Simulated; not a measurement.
**Run report: Sr$_{2}$CaTlCu$_{2}$O$_{7}$, field-gradient calculation**

System: Sr$_{2}$CaTlCu$_{2}$O$_{7}$ (P4/mmm, 13 atoms in the cell).
Method: DFT, PBE, plane-wave PAW, default files, scalar-relativistic, frozen cores, no spin polarisation.

The structure derives from a Materials Project entry.

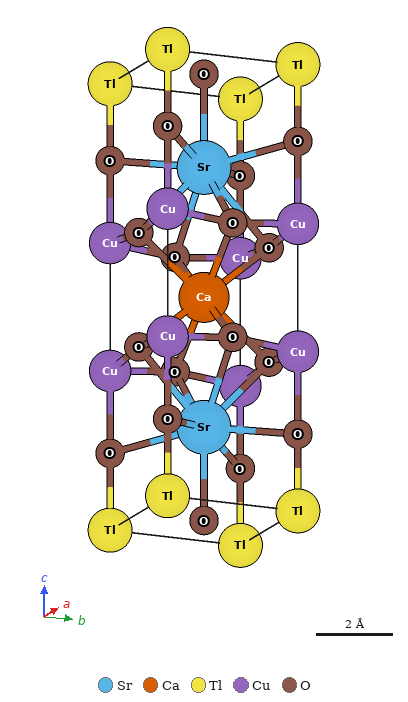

*The input geometry (ball-and-stick view of the cell of the calculation, seen at an oblique angle).*

## Results in brief

| quantity | value |
| --- | --- |
| outcome | converged |
| space group (tolerance 0.01 Å) | P4/mmm (123) |
| electrons treated | 123 |
| free energy | −37576.0210 eV |
| Fermi energy | 9.160 eV |
| pressure | −0.11 GPa |
| field gradient V_zz (10²¹ V/m²) | Sr −3.45, Sr −3.45, Ca −2.18, Tl −46.98, Cu −8.21, Cu −8.21, O 15.75, O 15.75 (the first 8 of 13 sites) |
| largest force (length of the vector), held atoms and coordinates included | 0.053 eV/Å |
| hardware | 1 thread of AMD EPYC (Zen 5), 64 GiB of memory available, shared host |
| wall time | 11 s |
| peak memory | 0.68 GiB |

## Notes

The program warns: the field gradients leave out spin–orbit coupling. The run has no spin polarisation, so a magnetic state may lie lower. Spin–orbit coupling is left out, which matters for Tl.

## Input
```yaml
crystal:
  lattice:
    - [3.781958, 0.0, 0.0]
    - [0.0, 3.781958, 0.0]
    - [0.0, 0.0, 12.290585]
  atoms:
    - { symbol: Sr, position: [0.5, 0.5, 0.209065] }
    - { symbol: Sr, position: [0.5, 0.5, 0.790935] }
    - { symbol: Ca, position: [0.5, 0.5, 0.5] }
    - { symbol: Tl, position: [0.0, 0.0, 0.0] }
    - { symbol: Cu, position: [0.0, 0.0, 0.356823] }
    - { symbol: Cu, position: [0.0, 0.0, 0.643177] }
    - { symbol: O, position: [0.5, 0.0, 0.628136] }
    - { symbol: O, position: [0.0, 0.5, 0.628136] }
    - { symbol: O, position: [0.5, 0.0, 0.371864] }
    - { symbol: O, position: [0.0, 0.5, 0.371864] }
    - { symbol: O, position: [0.0, 0.0, 0.827903] }
    - { symbol: O, position: [0.0, 0.0, 0.172097] }
    - { symbol: O, position: [0.5, 0.5, 0.0] }
kpoints:
  mp_grid: { grid: [9, 9, 3] }
scf:
  occupations: { method: fermi_dirac, width: 0.05 }
hamiltonian:
  xc: pbe
  pseudopotentials: { kind: paw, frozen_core: stored }
output:
  forces: true
  stress: true
  populations: true
  efg:
    quadrupole_moments_barn: { Sr: 0.305, Ca: -0.0408, Cu: -0.22, O: -0.02558 }
```

Launch command:
```bash
dft run input.yaml --threads 1 --pin off --max-ram 3072MiB --backend cpu --events-out ev --progress --plain --runs-dir out
```

## Output
```
Sr, Tl: output.efg is read without spin–orbit coupling, which moves field gradients at and beside such atoms by some per cent and up to a factor of two; PAW files take it under magnetization.noncollinear and magnetization.spin_orbit
Engine: dft, x86_64-unknown-linux-gnu
Pseudopotentials: kind: paw
Pseudopotential: Sr, paw, valence charge 10, recommended cutoff 420 eV (normal), Sr.paw
Pseudopotential: Ca, paw, valence charge 10, recommended cutoff 420 eV (normal), Ca.paw
Pseudopotential: Tl, paw, valence charge 13, recommended cutoff 420 eV (normal), Tl.paw
Pseudopotential: Cu, paw, valence charge 19, recommended cutoff 420 eV (normal), Cu.paw
Pseudopotential: O, paw, valence charge 6, recommended cutoff 420 eV (normal), O.paw
Functional definition: PBE
  parameter kappa = 0.804
  parameter beta = 0.06672455060314922
  exchange = pbe_x(kappa = kappa, mu = beta*pi^2/3)
  correlation = pbe_c(beta = beta)
Crystal: 13 atoms, lattice volume = 175.795 Å³
Basis set: ecut = 420 eV, 3409 PW (Γ), exchange–correlation on 54×54×180 points (8 copies of the dense FFT grid, shifted against one another)
Bands: 75, of which v1, the nominal top of the filled ones, is band 62 counted from 1 (61 counted from 0)
Symmetry: 16 space group operations
Space group: P4/mmm (ITA 123), of the structure as read, at distance tolerance 5.6e-5 Å
k-points: 30 of 243
Non-local potential: Sr, projectors of the file, l = 0: 3, l = 1: 2, l = 2: 2
Non-local potential: Ca, projectors of the file, l = 0: 3, l = 1: 2, l = 2: 2
Non-local potential: Tl, projectors of the file, l = 0: 2, l = 1: 2, l = 2: 2, l = 3: 1
Non-local potential: Cu, projectors of the file, l = 0: 3, l = 1: 2, l = 2: 3, l = 3: 1
Non-local potential: O, projectors of the file, l = 0: 2, l = 1: 2, l = 2: 1
PAW form: soft (Blöchl's): semilocal exchange-correlation on the pseudo side does not see the compensation charge
PAW one-centre angular grid: Sr, 110 points (default); XC on 64 Gauss nodes
PAW one-centre angular grid: Ca, 110 points (default); XC on 64 Gauss nodes
PAW one-centre angular grid: Tl, 590 points (default); XC on 64 Gauss nodes
PAW one-centre angular grid: Cu, 590 points (default); XC on 64 Gauss nodes
PAW one-centre angular grid: O, 110 points (default); XC on 64 Gauss nodes
Initial density: superposition of atomic densities (neutral atoms: chi_scale 0, normalization atom), corrected by the library's trained network
Initial wavefunctions: pseudopotential atomic-orbital guess
Functional: x = pbe(κ = 0.804, μ = 0.2195149727645171), c = pbe(β = 0.06672455060314922)
SCF iter   1: F=—  HF=-37576.033568 eV  |F-HF|=—  |Δ(HF+E_count)|=         —  Δρ=9.54e-3  dr2=1.46e-1  ethr=1.77e-3  ⟨swp⟩=7.7  Hψ=9911  notcnv=0  defer=90
preconditioner: auto → Kerker (q_TF=auto, 2.571 Å⁻¹)  [metal: Δε(μ)=0.015 eV  Ē_g=13.379 eV  σ=0.050 eV  W_gap=0.08  n_scr=58 (ndim 8)  ℏωp=28.1 eV  f_vac=0.010  D(μ)=2.30/eV (n_scr^D=6)]
SCF iter   2: F=—  HF=-37576.025115 eV  |F-HF|=—  |Δ(HF+E_count)|=   8.45e-3  Δρ=2.58e-3  dr2=2.44e-2  ethr=1.18e-4  ⟨swp⟩=2.3  Hψ=3516  notcnv=0  defer=171
SCF iter   3: F=—  HF=-37576.022562 eV  |F-HF|=—  |Δ(HF+E_count)|=   2.55e-3  Δρ=1.26e-3  dr2=1.27e-2  ethr=1.98e-5  ⟨swp⟩=1.0  Hψ=2037  notcnv=0  defer=171
SCF iter   4: F=—  HF=-37576.021507 eV  |F-HF|=—  |Δ(HF+E_count)|=   1.05e-3  Δρ=5.27e-4  dr2=4.07e-3  ethr=1.03e-5  ⟨swp⟩=1.0  Hψ=2037  notcnv=0  defer=171
SCF iter   5: F=—  HF=-37576.021101 eV  |F-HF|=—  |Δ(HF+E_count)|=   4.05e-4  Δρ=3.41e-4  dr2=1.77e-3  ethr=3.31e-6  ⟨swp⟩=1.5  Hψ=2168  notcnv=0  defer=171
SCF iter   6: F=—  HF=-37576.020873 eV  |F-HF|=—  |Δ(HF+E_count)|=   2.28e-4  Δρ=1.48e-4  dr2=3.69e-4  ethr=1.44e-6  ⟨swp⟩=1.5  Hψ=2149  notcnv=0  defer=171
SCF iter   7: F=—  HF=-37576.020828 eV  |F-HF|=—  |Δ(HF+E_count)|=   4.55e-5  Δρ=8.73e-5  dr2=7.59e-5  ethr=3.00e-7  ⟨swp⟩=2.1  Hψ=2626  notcnv=0  defer=171
SCF iter   8: F=—  HF=-37576.021025 eV  |F-HF|=—  |Δ(HF+E_count)|=   1.98e-4  Δρ=3.26e-5  dr2=4.62e-6  ethr=6.17e-8  ⟨swp⟩=2.1  Hψ=3068  notcnv=0  defer=171
SCF iter   9: F=—  HF=-37576.021025 eV  |F-HF|=—  |Δ(HF+E_count)|=   6.89e-7  Δρ=1.61e-5  dr2=1.68e-6  ethr=3.76e-9  ⟨swp⟩=2.1  Hψ=3689  notcnv=0  defer=174
SCF iter  10: F=—  HF=-37576.021025 eV  |F-HF|=—  |Δ(HF+E_count)|=   1.24e-7  Δρ=7.66e-6  dr2=2.99e-7  ethr=1.36e-9  ⟨swp⟩=1.3  Hψ=2121  notcnv=0  defer=174
SCF iter  11: F=-37576.021025 eV  HF=-37576.021025 eV  |F-HF|=3.49e-8  |Δ(HF+E_count)|=   2.83e-8  Δρ=2.47e-6  dr2=4.60e-8  ethr=8.13e-11  ⟨swp⟩=13.3  Hψ=10731  notcnv=0
SCF 1 converged in 11 iterations: F = -37576.021025 eV  dr2 = 4.60e-8
  greatest PAW one-centre occupation: 1.000 electrons in one spin orbital (limit 2), on the Cu atom at site 5 (counted from 0), in its partial waves of l = 0
```

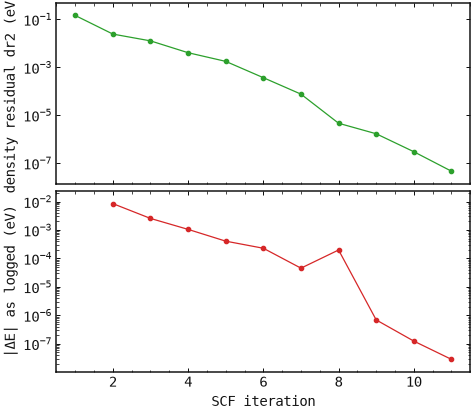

*Convergence of the self-consistent field: density residual dr2 and size of the energy change against the SCF iteration.*

The residual falls at every step.

```
SCF converged after 11 iterations
Free energy (F): -37576.021025 eV
Harris-Foulkes:  -37576.021025 eV  (|F-HF|=3.49e-8)
Internal energy: -37575.996234 eV  (E = F + TS)
E sigma→0 (E₀):  -37576.008629 eV
Entropy (-TS):   -0.024790 eV (-1.907 meV/atom)
Fermi energy:    9.160004 eV
--- Per-component energies (eV) ---
  E_band       = -1148.127458
  E_kinetic    = 2924.413639
  E_local      = -18667.243156  (includes V_loc(G=0)·N_el)
  E_nonlocal   = 1893.098944
  E_hartree    = 7892.693488
  E_xc         = -1410.104774
  E_vxc        = -1528.079426  (∫ρ·V_xc dr)
  E_paw        = -20836.139933  (= ΣΔE_a)
  E_vpaw       = -1555.732038  (= ΣTr[D̂ρ^β])
  E_aug_tail   = 0.017212  (compensation charges beyond the density's cutoff)
  E_ewald      = -9372.731655
  E_smearing   = -0.024790  (= −TS)
  E_closure    = -0.000000  (closes the sum)
  Σ components = -37576.021025   (vs F -37576.021025, Δ=0.00e0)
--- Forces (eV/Å), atoms counted from 1 ---
  atom   1  Sr     0.00000000     0.00000000    -0.05323969
  atom   2  Sr     0.00000000     0.00000000     0.05323969
  atom   3  Ca     0.00000000    -0.00000000     0.00000000
  atom   4  Tl     0.00000000    -0.00000000     0.00000000
  atom   5  Cu     0.00000000     0.00000000     0.04106682
  atom   6  Cu     0.00000000     0.00000000    -0.04106682
  atom   7  O      0.00000000     0.00000000    -0.01876647
  atom   8  O     -0.00000000     0.00000000    -0.01876647
  atom   9  O      0.00000000     0.00000000     0.01876647
  atom  10  O     -0.00000000     0.00000000     0.01876647
  atom  11  O     -0.00000000     0.00000000     0.01719767
  atom  12  O      0.00000000     0.00000000    -0.01719767
  atom  13  O      0.00000000    -0.00000000     0.00000000
  max |Σ_I F_I| component: 1.04e-17 eV/Å
--- Stress (GPa, compression-positive) ---
       -0.156318       0.000000       0.000000
        0.000000      -0.156318       0.000000
        0.000000       0.000000      -0.023419
  P = ⅓ Tr σ = -0.1120 GPa (-1.120 kbar)
--- PAW observables at the nuclei: V_zz in 10²¹ V/m², potentials from the cell's mean, atoms counted from 1 ---
  atom   1  Sr V_zz =    -3.447787   η = 0.0000   by run symmetry: allowed   C_q = -25.4270 MHz
            electrostatic potential = -5512.116267 V   contact ρ = none
  atom   2  Sr V_zz =    -3.447787   η = 0.0000   by run symmetry: allowed   C_q = -25.4270 MHz
            electrostatic potential = -5512.116267 V   contact ρ = none
  atom   3  Ca V_zz =    -2.175739   η = 0.0000   by run symmetry: allowed   C_q = +2.1465 MHz
            electrostatic potential = -2218.976399 V   contact ρ = none
  atom   4  Tl V_zz =   -46.983179   η = 0.0000   by run symmetry: allowed
            electrostatic potential = -17132.318597 V   contact ρ = none
  atom   5  Cu V_zz =    -8.213602   η = 0.0000   by run symmetry: allowed   C_q = +43.6929 MHz
            electrostatic potential = -3755.873278 V   contact ρ = none
  atom   6  Cu V_zz =    -8.213602   η = 0.0000   by run symmetry: allowed   C_q = +43.6929 MHz
            electrostatic potential = -3755.873278 V   contact ρ = none
  atom   7  O  V_zz =   +15.749082   η = 0.2748   by run symmetry: allowed   C_q = -9.7411 MHz
            electrostatic potential = -625.564984 V   contact ρ = none
  atom   8  O  V_zz =   +15.749082   η = 0.2748   by run symmetry: allowed   C_q = -9.7411 MHz
            electrostatic potential = -625.564984 V   contact ρ = none
  atom   9  O  V_zz =   +15.749082   η = 0.2748   by run symmetry: allowed   C_q = -9.7411 MHz
            electrostatic potential = -625.564984 V   contact ρ = none
  atom  10  O  V_zz =   +15.749082   η = 0.2748   by run symmetry: allowed   C_q = -9.7411 MHz
            electrostatic potential = -625.564984 V   contact ρ = none
  atom  11  O  V_zz =   +14.106171   η = 0.0000   by run symmetry: allowed   C_q = -8.7250 MHz
            electrostatic potential = -625.793465 V   contact ρ = none
  atom  12  O  V_zz =   +14.106171   η = 0.0000   by run symmetry: allowed   C_q = -8.7250 MHz
            electrostatic potential = -625.793465 V   contact ρ = none
  atom  13  O  V_zz =    -8.270177   η = 0.0000   by run symmetry: allowed   C_q = +5.1153 MHz
            electrostatic potential = -626.372729 V   contact ρ = none
--- Band table (eV; the first three rows and the last of 30) ---
  k-point 0: bands = ["-103.5088", "-103.5088", "-61.0835", "-61.0835", "-61.0834", "-61.0834", "-60.4319", "-60.4316", "-28.9799", "-23.6498", "-23.6490", "-10.5727", "-10.0316", "-10.0316", "-8.9192", "-8.1434", "-7.8450", "-7.4561", "-7.3934", "-7.3538", "-6.8425", "-5.6084", "-5.6084", "-5.6073", "-5.6073", "-5.4703", "-5.0504", "-1.0257", "-0.8989", "-0.8989", "-0.7489", "-0.7416", "4.1153", "4.8468", "4.8468", "4.9247", "4.9247", "5.1002", "5.3314", "6.3155", "6.3313", "6.4300", "6.4753", "6.7078", "6.7078", "6.7391", "6.7391", "6.8907", "7.2144", "7.3884", "7.3884", "7.6187", "7.6573", "7.8875", "7.8875", "8.0876", "8.2165", "8.2165", "8.3186", "8.3186", "8.4285", "8.4285", "8.6058", "10.4443", "12.8978", "13.9184", "14.1611", "14.2688", "15.2051", "15.8578", "16.3678", "16.5069", "16.8922", "16.9329", "16.9329"]
  k-point 1: bands = ["-103.5088", "-103.5088", "-61.0835", "-61.0835", "-61.0834", "-61.0834", "-60.4319", "-60.4316", "-28.9799", "-23.6499", "-23.6489", "-10.5729", "-10.0316", "-10.0316", "-8.9148", "-8.1533", "-7.8433", "-7.4561", "-7.3957", "-7.3538", "-6.8289", "-5.6082", "-5.6082", "-5.6075", "-5.6075", "-5.4908", "-5.0369", "-1.0257", "-0.8989", "-0.8989", "-0.7485", "-0.7416", "4.1250", "4.8464", "4.8464", "4.9250", "4.9250", "5.0138", "5.4008", "6.3155", "6.3313", "6.4299", "6.4824", "6.7137", "6.7137", "6.7334", "6.7334", "6.8909", "7.2809", "7.3788", "7.3788", "7.5888", "7.6572", "7.9506", "7.9506", "8.0881", "8.1167", "8.1167", "8.3691", "8.3691", "8.4238", "8.4238", "8.5281", "10.5350", "12.6970", "13.9522", "14.1203", "14.6186", "15.2963", "15.5497", "16.3678", "16.4728", "16.9106", "16.9524", "16.9524"]
  k-point 2: bands = ["-103.5088", "-103.5088", "-61.0835", "-61.0835", "-61.0835", "-61.0834", "-60.4319", "-60.4316", "-28.9787", "-23.6464", "-23.6455", "-10.5399", "-10.1012", "-10.0300", "-8.8308", "-8.1409", "-7.8772", "-7.4609", "-7.4545", "-7.3768", "-6.8361", "-5.6006", "-5.5998", "-5.5686", "-5.5643", "-5.4665", "-5.0504", "-1.0093", "-0.9109", "-0.8989", "-0.7619", "-0.7514", "4.0025", "4.6050", "4.6317", "4.8707", "4.9416", "5.1477", "5.3477", "6.2067", "6.2320", "6.2764", "6.3337", "6.7150", "6.7551", "6.7717", "6.7756", "6.9943", "7.1825", "7.4150", "7.4400", "7.6549", "7.6555", "7.7876", "7.9044", "8.0765", "8.2620", "8.3015", "8.3678", "8.3953", "8.3994", "8.4302", "8.7487", "10.6215", "13.0761", "14.1247", "14.3458", "14.4547", "15.3486", "16.0271", "16.2886", "16.5628", "16.6695", "16.8898", "16.9665"]
  k-point 29: bands = ["-103.5088", "-103.5088", "-61.0836", "-61.0836", "-61.0836", "-61.0836", "-60.4319", "-60.4316", "-28.9590", "-23.5952", "-23.5944", "-10.4231", "-10.4186", "-10.0435", "-7.9249", "-7.8671", "-7.7418", "-7.6083", "-7.5559", "-7.3337", "-6.8314", "-5.7988", "-5.7841", "-5.7664", "-5.7591", "-5.6521", "-5.1458", "-0.9754", "-0.9739", "-0.7530", "-0.6881", "-0.5551", "2.4991", "2.7730", "3.6744", "3.6925", "4.0043", "4.3582", "4.5827", "5.3585", "5.3887", "5.5528", "5.5819", "5.5877", "6.2307", "6.3818", "7.2646", "7.7056", "7.7828", "7.8183", "7.9548", "8.0555", "8.0856", "8.2188", "8.3871", "8.4370", "8.4729", "8.6013", "8.6094", "8.8536", "9.0083", "11.1354", "11.5277", "11.5606", "13.5040", "15.1988", "15.2926", "15.6600", "15.7939", "16.1748", "16.6415", "16.6977", "16.7925", "16.9051", "17.5938"]
--- Löwdin populations: 13 sites ---
  site symbol       q [e]
     0     Sr      8.2644
     1     Sr      8.2644
     2     Ca      8.3389
     3     Tl     12.3140
     4     Cu     17.8527
     5     Cu     17.8527
     6      O      7.0374
     7      O      7.0374
     8      O      7.0374
     9      O      7.0374
    10      O      6.9859
    11      O      6.9859
    12      O      6.8743
  spilling = 0.009081 (of n_electrons = 123.000000)
```

## File populations.tsv
```
# site	symbol	l	j	q
# orbitals = lowdin
# n_electrons = 123.000000
# spilling = 0.009081
0	Sr	0_4S	-	1.948341
0	Sr	0_5S	-	0.341782
0	Sr	1_4P	-	5.974319
1	Sr	0_4S	-	1.948341
1	Sr	0_5S	-	0.341782
1	Sr	1_4P	-	5.974319
2	Ca	0_3S	-	1.985340
2	Ca	0_4S	-	0.363960
2	Ca	1_3P	-	5.989650
3	Tl	0_6S	-	1.135365
3	Tl	1_6P	-	1.236632
3	Tl	2_5D	-	9.941989
4	Cu	0_3S	-	1.994902
4	Cu	0_4S	-	0.556941
4	Cu	1_3P	-	5.997169
4	Cu	2_3D	-	9.303651
5	Cu	0_3S	-	1.994902
5	Cu	0_4S	-	0.556941
5	Cu	1_3P	-	5.997169
5	Cu	2_3D	-	9.303651
6	O	0_2S	-	1.848088
6	O	1_2P	-	5.189359
7	O	0_2S	-	1.848088
7	O	1_2P	-	5.189359
8	O	0_2S	-	1.848088
8	O	1_2P	-	5.189359
9	O	0_2S	-	1.848088
9	O	1_2P	-	5.189359
10	O	0_2S	-	1.836078
10	O	1_2P	-	5.149825
11	O	0_2S	-	1.836078
11	O	1_2P	-	5.149825
12	O	0_2S	-	1.853919
12	O	1_2P	-	5.020407
```
